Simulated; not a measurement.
**Single-point calculation of InGaN2**

System: InGaN2 (P3m1, 4 atoms in the cell).
Method: DFT PBE, scalar-relativistic, plane waves, PAW, no spin polarisation.

The structure derives from a Materials Project entry.

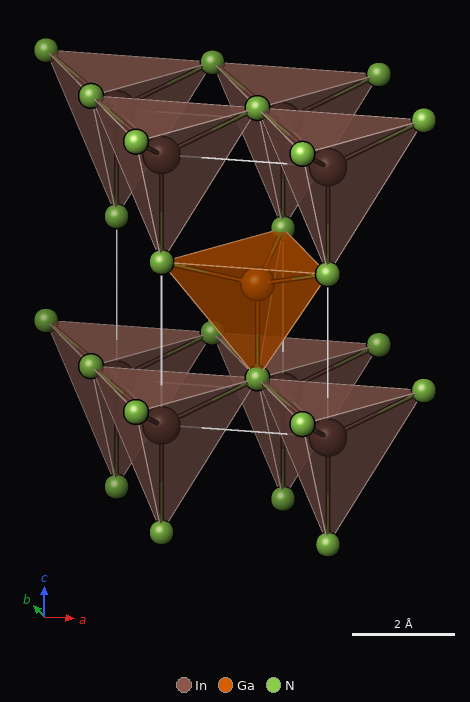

**Figure 1.** The input geometry (polyhedral view of the cell of the calculation, seen slightly off an axis; polyhedra are completed across the faces of the cell).

## Input file
```yaml
crystal:
  lattice:
    - [3.3992882054, 0.0, 0.0]
    - [-1.6996441027, 2.9438699407, 0.0]
    - [0.0, 0.0, 5.551613]
  atoms:
    - { symbol: In, position: [0.0, 0.0, 0.998402] }
    - { symbol: Ga, position: [0.66666667, 0.33333333, 0.495356] }
    - { symbol: "N", position: [0.66666667, 0.33333333, 0.145617] }
    - { symbol: "N", position: [0.0, 0.0, 0.602224] }
basis:
  ecutwfc: 420
kpoints:
  mp_grid: { grid: [6, 6, 4] }
hamiltonian:
  xc: pbe
scf:
  occupations: { method: gaussian, width: 0.1 }
output:
  forces: true
  stress: true
  eigenvalues: true
```

Hardware: 1 thread of Intel Xeon (Granite Rapids), 32 GiB of memory available, shared host.

Run as:
```bash
dft run input.yaml --threads 1 --pin off --max-ram 3072MiB --backend cpu --events-out ev --progress --plain --runs-dir out
```

## What the program printed
```
Engine: dft, x86_64-unknown-linux-gnu
Pseudopotentials: kind: paw
Pseudopotential: In, paw, valence charge 13, recommended cutoff 420 eV (normal), In.paw
Pseudopotential: Ga, paw, valence charge 13, recommended cutoff 420 eV (normal), Ga.paw
Pseudopotential: N, paw, valence charge 5, recommended cutoff 420 eV (normal), N.paw
Functional definition: PBE
  parameter kappa = 0.804
  parameter beta = 0.06672455060314922
  exchange = pbe_x(kappa = kappa, mu = beta*pi^2/3)
  correlation = pbe_c(beta = beta)
Crystal: 4 atoms, lattice volume = 55.555 Å³
Basis set: ecut = 420 eV, 1099 PW (Γ), exchange–correlation on 48×48×80 points (8 copies of the dense FFT grid, shifted against one another)
Bands: 22, of which v1, the nominal top of the filled ones, is band 18 counted from 1 (17 counted from 0)
Symmetry: 6 space group operations
Space group: P3m1 (ITA 156), of the structure as read, at distance tolerance 3.8e-5 Å
k-points: 24 of 144 (time reversal used)
Non-local potential: In, projectors of the file, l = 0: 2, l = 1: 2, l = 2: 2, l = 3: 2
Non-local potential: Ga, projectors of the file, l = 0: 2, l = 1: 2, l = 2: 3, l = 3: 1
Non-local potential: N, projectors of the file, l = 0: 2, l = 1: 2, l = 2: 1
PAW form: soft (Blöchl's): semilocal exchange-correlation on the pseudo side does not see the compensation charge
PAW one-centre angular grid: In, 590 points (default); XC on 64 Gauss nodes
PAW one-centre angular grid: Ga, 590 points (default); XC on 64 Gauss nodes
PAW one-centre angular grid: N, 110 points (default); XC on 64 Gauss nodes
Initial density: superposition of atomic densities (neutral atoms: chi_scale 0, normalization atom), corrected by the library's trained network
Initial wavefunctions: pseudopotential atomic-orbital guess
Functional: x = pbe(κ = 0.804, μ = 0.2195149727645171), c = pbe(β = 0.06672455060314922)
SCF iter   1: F=—  HF=-10149.232744 eV  |F-HF|=—  |Δ(HF+E_count)|=         —  Δρ=2.26e-3  dr2=3.21e-3  ethr=1.77e-3  ⟨swp⟩=5.3  Hψ=2196  notcnv=0
preconditioner: auto → Resta (q_TF=auto, 2.538 Å⁻¹)  ε∞=4.8  [insulator: Δε(μ)=0.230 eV  Ē_g=15.371 eV  σ=0.100 eV  W_gap=0.89  n_scr=22 (ndim 8)  ℏωp=29.9 eV  f_vac=0.013  D(μ)=0.06/eV (n_scr^D=0)  ε∞_Penn≈4.8]
SCF iter   2: F=—  HF=-10149.232662 eV  |F-HF|=—  |Δ(HF+E_count)|=   8.26e-5  Δρ=7.85e-4  dr2=3.27e-4  ethr=8.92e-6  ⟨swp⟩=2.2  Hψ=914  notcnv=0
SCF iter   3: F=—  HF=-10149.232735 eV  |F-HF|=—  |Δ(HF+E_count)|=   7.37e-5  Δρ=4.01e-4  dr2=9.84e-5  ethr=9.09e-7  ⟨swp⟩=2.2  Hψ=702  notcnv=0
SCF iter   4: F=—  HF=-10149.232775 eV  |F-HF|=—  |Δ(HF+E_count)|=   4.01e-5  Δρ=1.36e-4  dr2=1.57e-5  ethr=2.73e-7  ⟨swp⟩=3.0  Hψ=967  notcnv=0
SCF iter   5: F=—  HF=-10149.232779 eV  |F-HF|=—  |Δ(HF+E_count)|=   3.96e-6  Δρ=5.81e-5  dr2=1.96e-6  ethr=4.36e-8  ⟨swp⟩=2.2  Hψ=751  notcnv=0
SCF iter   6: F=-10149.232781 eV  HF=-10149.232781 eV  |F-HF|=6.16e-8  |Δ(HF+E_count)|=   1.68e-6  Δρ=1.35e-5  dr2=7.37e-8  ethr=2.78e-10  ⟨swp⟩=3.1  Hψ=2200  notcnv=0
SCF 1 converged in 6 iterations: F = -10149.232781 eV  dr2 = 7.37e-8
  greatest PAW one-centre occupation: 0.995 electrons in one spin orbital (limit 2), on the Ga atom at site 1 (counted from 0), in its partial waves of l = 2
SCF converged after 6 iterations
Free energy (F): -10149.232781 eV
Harris-Foulkes:  -10149.232781 eV  (|F-HF|=6.16e-8)
Internal energy: -10149.232492 eV  (E = F + TS)
E sigma→0 (E₀):  -10149.232636 eV
Entropy (-TS):   -0.000289 eV (-0.072 meV/atom)
Fermi energy:    9.368290 eV
--- Per-component energies (eV) ---
  E_band       = -23.150852
  E_kinetic    = 618.045812
  E_local      = -3303.587492  (includes V_loc(G=0)·N_el)
  E_nonlocal   = 889.424820
  E_hartree    = 1422.753369
  E_xc         = -402.085099
  E_vxc        = -307.277599  (∫ρ·V_xc dr)
  E_paw        = -6405.871419  (= ΣΔE_a)
  E_vpaw       = -765.268236  (= ΣTr[D̂ρ^β])
  E_aug_tail   = 0.000094  (compensation charges beyond the density's cutoff)
  E_ewald      = -2967.912576
  E_smearing   = -0.000289  (= −TS)
  E_closure    = -0.000000  (closes the sum)
  Σ components = -10149.232781   (vs F -10149.232781, Δ=0.00e0)
--- Forces (eV/Å), atoms counted from 1 ---
  atom   1  In     0.00000000     0.00000000    -0.04112089
  atom   2  Ga     0.00000000    -0.00000000     0.05827561
  atom   3  N      0.00000000     0.00000000    -0.05142465
  atom   4  N      0.00000000     0.00000000     0.03438594
  max |Σ_I F_I| component: 1.16e-4 eV/Å
--- Stress (GPa, compression-positive) ---
       -0.203779       0.000000      -0.000000
        0.000000      -0.203779       0.000000
       -0.000000       0.000000       0.267930
  P = ⅓ Tr σ = -0.0465 GPa (-0.465 kbar)
--- Band table (eV; the first three rows and the last of 24) ---
  k-point 0: bands = ["-5.8515", "-5.6136", "-4.4415", "-4.4415", "-4.3700", "-4.3010", "-4.3010", "-4.1159", "-4.1159", "-3.7571", "-3.7571", "-2.4553", "2.8823", "8.0994", "8.0994", "8.9529", "9.2400", "9.2400", "9.4721", "12.4048", "16.6409", "18.1679"]
  k-point 1: bands = ["-5.8006", "-5.5735", "-4.4420", "-4.4420", "-4.3064", "-4.3064", "-4.2530", "-4.1089", "-4.1089", "-3.7589", "-3.7589", "-2.9400", "3.7041", "7.4082", "8.2010", "8.2010", "9.1278", "9.1278", "10.8281", "12.4141", "16.2247", "18.1867"]
  k-point 2: bands = ["-5.7572", "-5.5240", "-4.4422", "-4.4422", "-4.3119", "-4.3119", "-4.1019", "-4.1019", "-3.8977", "-3.7608", "-3.7608", "-3.6218", "5.2218", "5.7508", "8.3371", "8.3371", "8.9826", "8.9826", "11.7177", "12.3339", "15.7140", "17.7220"]
  k-point 23: bands = ["-5.7989", "-5.3828", "-4.3688", "-4.3386", "-4.3352", "-4.2925", "-4.0014", "-3.9305", "-3.8491", "-3.8132", "-2.4341", "-1.6624", "3.3486", "4.0436", "5.3996", "5.8887", "7.5308", "8.0812", "14.4261", "14.6198", "15.0939", "16.1397"]
```

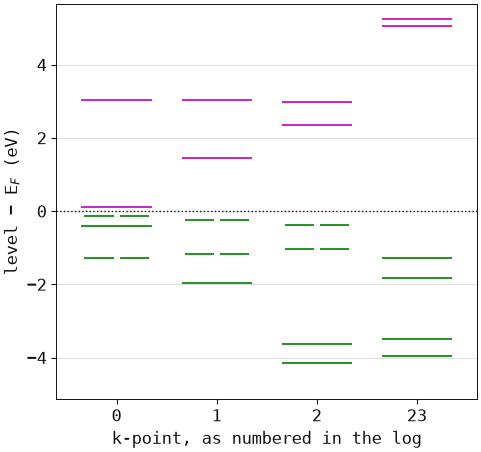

**Figure 2.** Kohn–Sham levels near the Fermi level (dotted) at the few k-points that the log prints; levels within 0.02 eV of each other stand side by side. Among these points the highest filled and lowest empty levels are 0.23 eV apart, which is the gap on the mesh.

## Results in brief

- outcome: converged
- space group (tolerance 0.01 Å): P3m1 (156)
- electrons treated: 36
- free energy: −10149.2328 eV
- Fermi energy: 9.368 eV
- gap on the k-point mesh: 0.23 eV
- pressure: −0.05 GPa
- largest force (length of the vector): 0.058 eV/Å
- wall time: 1.3 s
- peak memory: 0.39 GiB
